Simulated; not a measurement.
# Surface bands of WSi₂(001)

A film of WSi₂ (space group I4/mmm) with (001) faces, 12 atomic planes thick (a = 3.214 Å in the plane). Left: states weighed by their share in the top layers of the slab and the vacuum above. Right: by their share in a slice in the middle. Taken from a PBE calculation by the program (a plane-wave cutoff of 420 eV and 12 × 12 × 1 k-points). Zero is the Fermi level.

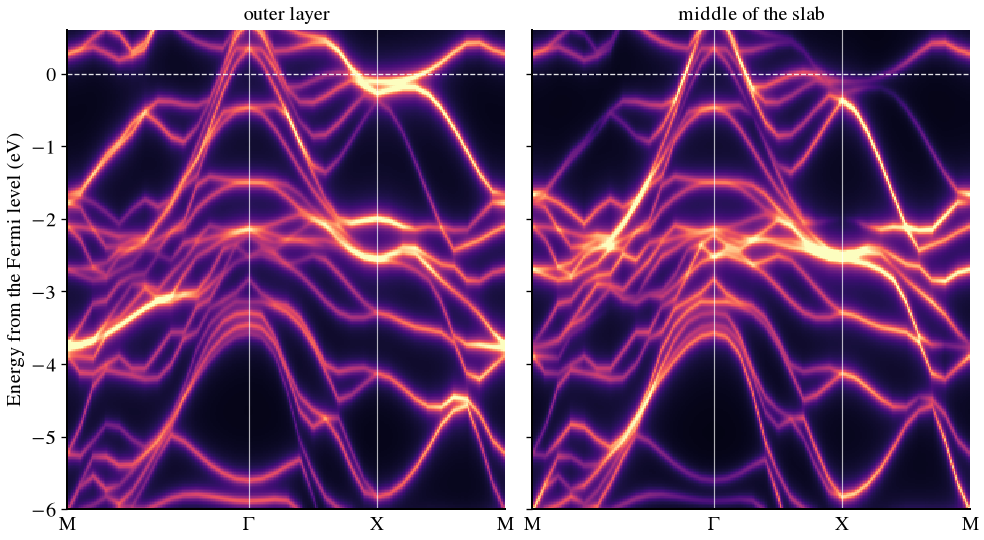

Of the levels at the labelled points, these lie mostly in the outer regions and hardly in the middle one:

| point | energy (eV) | weight in the two outer regions (%) | weight in the middle region (%) |
| --- | --- | --- | --- |
| X | −2.00 | 99 | 0 |
| X | −0.27 | 92 | 6 |
| M | −3.73 | 91 | 7 |
| X | −2.56 | 91 | 7 |

That is how surface states and resonances show up in a slab. With only 12 planes, though, a film level with a node in the middle can look much the same. For comparison, half of all levels shown have more than 52 % of their weight in the outer regions and more than 40 % in the middle one. In a film of 12 planes other surface states can reach the middle too and so miss this list.

For this picture levels are drawn 100 meV wide (full width at half height), and joined by number between the computed points, so a crossing can look like a narrow gap; bright means much weight. Each panel has its own colour scale. The run has no spin–orbit coupling, which matters for W.

Measured cost: 12 s on 8 threads of Arm Neoverse V2, shared host (SCF, states at listed k-points and DOS, PBE, Si2W, 12 atoms, k-mesh 12×12×1, cutoff 420 eV).
